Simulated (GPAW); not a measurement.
# Al K ELNES/XANES of AlP (F-43m) from DFT

How does the Al K edge of AlP (F-43m) move when the bonds are compressed or stretched?

Program: GPAW 26.7.0. Level of theory: X-ray absorption from dipole matrix elements to empty bands, plane-wave PAW LDA. Results are calculated unless marked as measured.

The database entry behind the starting cell differs from later determinations by our own check (0.1 to 0.3 % short, probably kX units), so it need not match the best structure at ambient conditions.

## 1. The structure

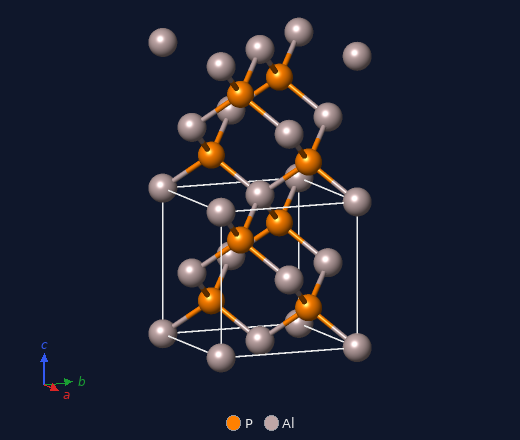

The starting structure, seen slightly off an axis (phosphorus orange, aluminium light grey). 1×1×2 cells are drawn. This picture shows the conventional cell, with its axes. Bonds to atoms that aren't drawn are left out. Some periodic images of atoms are drawn too.

As a file:

```cif
data_structure
_symmetry_space_group_name_H-M 'F-43m'
_symmetry_Int_Tables_number 216
_cell_length_a 5.4510
_cell_length_b 5.4510
_cell_length_c 5.4510
_cell_angle_alpha 90.000
_cell_angle_beta 90.000
_cell_angle_gamma 90.000
_cell_volume 161.97
loop_
_atom_site_label
_atom_site_type_symbol
_atom_site_symmetry_multiplicity
_atom_site_Wyckoff_symbol
_atom_site_fract_x
_atom_site_fract_y
_atom_site_fract_z
_atom_site_occupancy
P1 P 4 c 0.25000 0.25000 0.25000 1
Al1 Al 4 a 0.00000 0.00000 0.00000 1
```

## 2. The field without a hole

The ground state comes first: it tells whether the system has a gap, which decides how the excited electron is treated.

File scf.py:

```python
import numpy as np
from ase import Atoms
from ase.parallel import parprint, paropen
from gpaw import GPAW, PW, FermiDirac, Mixer, MixerDif, setup_paths
from gpaw.test import gen
setup_paths.insert(0, '.')
gen('Al', name='nch1s', xcname='LDA', corehole=(1, 0, 0), write_xml=True)
from gpaw.mpi import world
world.barrier()

atoms = Atoms('PAl',
    cell=[[0, 2.7255, 2.7255],
     [2.7255, 0, 2.7255],
     [2.7255, 2.7255, 0]],
    scaled_positions=[[0.75, 0.75, 0.75],
     [0, 0, 0]],
    pbc=True)
atoms.calc = calc = GPAW(legacy_gpaw=True, mode=PW(430, force_complex_dtype=True), xc='LDA', setups={1: 'nch1s'},
    kpts={'size': (8, 8, 8), 'gamma': True}, occupations=FermiDirac(0.05),
    charge=0, mixer=Mixer(0.1, 5, 50), maxiter=150,
    convergence={'density': 0.0001, 'eigenstates': 1e-6}, txt='scf.txt')
energy = atoms.get_potential_energy() + calc.get_reference_energy()
ef = calc.get_fermi_level()
out = dict(energy=energy, fermi=ef, forces=atoms.get_forces().tolist())
parprint(f'all-electron energy {energy:.4f} eV, Fermi level {ef:.4f} eV')
ev = np.array([[calc.get_eigenvalues(k, s) for k in range(len(calc.get_ibz_k_points()))] for s in range(calc.get_number_of_spins())])
out['homo'], out['lumo'], out['counts'] = ev[ev < ef].max(), ev[ev > ef].min(), sorted(set((ev < ef).sum((0, 2)).tolist()))
out['filled'] = (ev[:, 0] < ef).sum(1).tolist()
import json
with paropen('out.json', 'w') as f:
    json.dump(out, f)
```

Run with:

```sh
OMP_NUM_THREADS=1 mpirun -n 4 gpaw python scf.py
```

Numbers of over 12 decimals in the logs are rounded to 6 here.

The log of the run:

```text
Input parameters:
  convergence: {density: 0.0001,
                eigenstates: 1e-06}
  kpts: {gamma: True,
         size: (8, 8, 8)}
  maxiter: 150
  mixer: {backend: pulay,
          beta: 0.1,
          method: separate,
          nmaxold: 5,
          weight: 50}
  mode: {ecut: 430.0,
         force_complex_dtype: True,
         name: pw}
  occupations: {fixmagmom: False,
                name: fermi-dirac,
                width: 0.05}
  setups: {1: nch1s}

Initialize ...

[... PAW data sets ...]

Reference energy: -15851.027121  # eV

Spin-paired calculation

[... convergence settings ...]
Symmetries present (total): 24
  [... symmetry matrices ...]

512 k-points: 8 x 8 x 8 Monkhorst-Pack grid + [1/16,1/16,1/16]
29 k-points in the irreducible part of the Brillouin zone
       k-points in crystal coordinates                weights
   0:     0.00000000    0.00000000    0.00000000          1/512
   1:     0.12500000    0.12500000    0.00000000          6/512
   2:     0.12500000    0.12500000    0.12500000          8/512
   3:     0.25000000    0.12500000    0.12500000         12/512
   4:     0.25000000    0.25000000    0.00000000          6/512
   5:     0.25000000    0.25000000    0.12500000         24/512
   6:     0.25000000    0.25000000    0.25000000          8/512
   7:     0.37500000    0.25000000   -0.37500000         24/512
   8:     0.37500000    0.25000000    0.12500000         24/512
   9:     0.37500000    0.25000000    0.25000000         24/512
          ...
  28:     0.50000000    0.50000000    0.50000000          4/512

Wave functions: Plane wave expansion
  Cutoff energy: 430.000 eV
  Number of coefficients (min, max): 790, 869
  Pulay-stress correction: 0.000000 eV/Ang^3 (de/decut=0.000000)
  Using FFTW library
  Wavefunction extrapolation:
    Improved wavefunction reuse through dual PAW basis

Occupation numbers: Fermi-Dirac:
  width: 0.0500  # eV

Eigensolver
   Davidson(niter=2)

Densities:
  Coarse grid: 20*20*20 grid
  Fine grid: 40*40*40 grid
  Total Charge: 0.000000

Density mixing:
  Method: separate
  Backend: pulay
  Linear mixing parameter: 0.1
  old densities: 5
  Width of damping distribution: 1.1
  Damping of long wavelength oscillations: 50

[... Hamiltonian set-up ...]
Number of atoms: 2
Number of atomic orbitals: 8
Number of bands in calculation: 8
Number of valence electrons: 8
Bands to converge: occupied

... initialized

Initializing position-dependent things.

Density initialized from atomic densities
Creating initial wave functions:
  8 bands from LCAO basis set

                    P

       Al

Atomic positions and initial magnetic moments

Positions:
   0 P      4.088250    4.088250    4.088250    ( 0.0000,  0.0000,  0.0000)
   1 Al     0.000000    0.000000    0.000000    ( 0.0000,  0.0000,  0.0000)

Unit cell:
           periodic     x           y           z      points  spacing
  1. axis:    yes    0.000000    2.725500    2.725500    20     0.1574
  2. axis:    yes    2.725500    0.000000    2.725500    20     0.1574
  3. axis:    yes    2.725500    2.725500    0.000000    20     0.1574

  Lengths:   3.854439   3.854439   3.854439
  Angles:   60.000000  60.000000  60.000000

Effective grid spacing dv^(1/3) = 0.1717

iter:   1   -11.696081
iter:   2   -11.597651   -1.89  -0.77
iter:   3   -11.398882   -1.58  -0.82
iter:   4   -11.392879   -3.24  -1.25
iter:   5   -11.391269   -2.97  -1.31
iter:   6   -11.389655c  -3.49  -1.83
iter:   7   -11.388610c  -4.16  -2.11
iter:   8   -11.388511c  -5.08  -2.62
iter:   9   -11.388510c  -5.71  -3.21
iter:  10   -11.388510c  -6.96c -3.42
iter:  11   -11.388509c  -6.73c -3.56
iter:  12   -11.388509c  -8.27c -4.60c

Converged after 12 iterations.

Dipole moment: (2.890643, 2.890643, 2.890643) |e|*Ang

Energy contributions relative to reference atoms: (reference = -15851.027121)

Kinetic:        +15.118406
Potential:      -13.305565
External:        +0.000000
XC:             -13.182674
Entropy (-ST):   -0.000000
Local:           -0.018676
SIC:             +0.000000
--------------------------
Free energy:    -11.388509
Extrapolated:   -11.388509

Showing only first 2 kpts
 Kpt  Band  Eigenvalues  Occupancy
  0     2      4.12027    2.00000
  0     3      4.12027    2.00000
  0     4      7.27578    0.00000
  0     5      8.60062    0.00000

  1     2      3.63902    2.00000
  1     3      3.63902    2.00000
  1     4      7.96808    0.00000
  1     5      8.39736    0.00000

Fermi level: 4.84853

Gap: 1.437 eV
Transition (v -> c):
  (s=0, k=0, n=3, [0.00, 0.00, 0.00]) -> (s=0, k=24, n=4, [0.50, 0.50, 0.00])
Direct/indirect transitions are different
Direct gap: 3.156 eV
Transition at: (s=0, k=0, n=3, [0.00, 0.00, 0.00])

Forces in eV/Ang:
  0 P     0.00000   -0.00000    0.00000
  1 Al   -0.00000    0.00000    0.00000
Scalar-relativistic atomic LDA calculation for Al (Aluminium, Z=13)
Core hole in 1s state (1s occupation: 2.0)
450 radial gridpoints.
|------------------------------------------------|
|------------------------------------------------|
[... the atom generator's iteration count ...]

Energy contributions:
-------------------------
Kinetic:     +241.907748
XC:           -17.475820
Potential:   -466.184455
-------------------------
Total:       -241.752526

state      eigenvalue         ekin         rmax
-----------------------------------------------
1s^2.0 :   -55.275624    79.068605        0.079
2s^2.0 :    -3.950529    10.716381        0.498
2p^6.0 :    -2.562254     9.904148        0.428
3s^2.0 :    -0.287726     1.129441        2.062
3p^1.0 :    -0.102289     0.654006        2.636
-----------------------------------------------
(units: Bohr and Hartree)

Generating PAW setup
Kinetic energy of the core from tauc = 239.438228
Cutoffs:
rc(s)=2.050
rc(p)=2.050
rc(d)=2.050
rc(vbar)=1.845
rc(comp)=2.050
rc(nct)=2.050

Kinetic energy of the core states: 238.994859
Charge: 0.0
Core electrons: 10.0
Valence electrons: 3.0
Pseudo-core charge: 0.393537
Shape function alpha=2.380
Pseudo-electron charge 3.499916
state    eigenvalue         norm
--------------------------------
3s(2) :    -0.287726     1.053448
*s    :     0.712274
3p(1) :    -0.102289     0.999482
*p    :     0.897711
*d    :     0.000000
--------------------------------

Diagonalizing with gridspacing h=0.050

state   all-electron     PAW
-------------------------------
3s:      -0.287726    -0.287811
3p:      -0.102289    -0.102345
*d:                    0.027274
*f:                    0.064816
-------------------------------
all-electron energy -15862.4156 eV, Fermi level 4.8485 eV
```

Elapsed: 3.5 s, on 4 MPI ranks of Arm Neoverse V1, shared host; peak memory 0.16 GiB; 13 s of CPU time.

The mesh shows a gap of 1.44 eV, so the hole is first treated in a charged cell, without the excited electron.

## 3. Supercell without a hole, the energy reference

The photon energy needs a difference of total energies, so the cell and mesh of the coming hole run are first run without a hole.

scf.py: that of step 2 with these lines changed.

```diff
@@ -10,11 +10,17 @@
 
-atoms = Atoms('PAl',
-    cell=[[0, 2.7255, 2.7255],
-     [2.7255, 0, 2.7255],
-     [2.7255, 2.7255, 0]],
-    scaled_positions=[[0.75, 0.75, 0.75],
-     [0, 0, 0]],
+atoms = Atoms('P4Al4',
+    cell=[[0, -5.451, 0],
+     [-5.451, 0, 0],
+     [0, 0, -5.451]],
+    scaled_positions=[[0.25, 0.25, 0.25],
+     [0.75, 0.25, 0.75],
+     [0.25, 0.75, 0.75],
+     [0.75, 0.75, 0.25],
+     [0, 0, 0],
+     [0.5, 0, 0.5],
+     [0, 0.5, 0.5],
+     [0.5, 0.5, 0]],
     pbc=True)
-atoms.calc = calc = GPAW(legacy_gpaw=True, mode=PW(430, force_complex_dtype=True), xc='LDA', setups={1: 'nch1s'},
-    kpts={'size': (8, 8, 8), 'gamma': True}, occupations=FermiDirac(0.05),
+atoms.calc = calc = GPAW(legacy_gpaw=True, mode=PW(430, force_complex_dtype=True), xc='LDA', setups={4: 'nch1s'},
+    kpts={'size': (3, 3, 3), 'gamma': True}, occupations=FermiDirac(0.02),
     charge=0, mixer=Mixer(0.1, 5, 50), maxiter=150,
```

The log of the run:

```text
Input parameters:
  convergence: {density: 0.0001,
                eigenstates: 1e-06}
  kpts: {gamma: True,
         size: (3, 3, 3)}
  maxiter: 150
  mixer: {backend: pulay,
          beta: 0.1,
          method: separate,
          nmaxold: 5,
          weight: 50}
  mode: {ecut: 430.0,
         force_complex_dtype: True,
         name: pw}
  occupations: {fixmagmom: False,
                name: fermi-dirac,
[...]
--------------------------------
3s(2) :    -0.287726     1.053448
*s    :     0.712274
3p(1) :    -0.102289     0.999482
*p    :     0.897711
*d    :     0.000000
--------------------------------

Diagonalizing with gridspacing h=0.050

state   all-electron     PAW
-------------------------------
3s:      -0.287726    -0.287811
3p:      -0.102289    -0.102345
*d:                    0.027274
*f:                    0.064816
-------------------------------
all-electron energy -63449.6233 eV, Fermi level 4.6085 eV
[key lines of the parts left out:]
Converged after 12 iterations.
Dipole moment: (-0.000000, -0.000000, -0.000000) |e|*Ang
Free energy:    -45.514812
Fermi level: 4.60847
```

Run time: 4.6 s. Hardware: 4 MPI ranks; peak memory 0.2 GiB; 18 s of CPU time.

Reference energy: -63449.623 eV with the cores included.

[end of part 1 of 4]

[Banner, clock and machine lines of the logs are left out without a mark of their own.]

[Logs are printed without paths, hosts, clocks, repeated set-up lines and the standing remarks that a program may print on its own settings, such as how far it seeks lower states.]

[Hosts, paths, dates, database ids (printed as entryN), source tags and the programs' standing remarks are cut or masked in the printed files.]

[Lists of maxima count a maximum above −3 eV only where it reaches 4 % of the highest in the window and stands out from its surroundings by 2 % of it (1.5 % where it reaches 55 %); shoulders and weaker maxima are passed over, and of the rest the first, up to two pre-edge ones and the few strongest are named.]
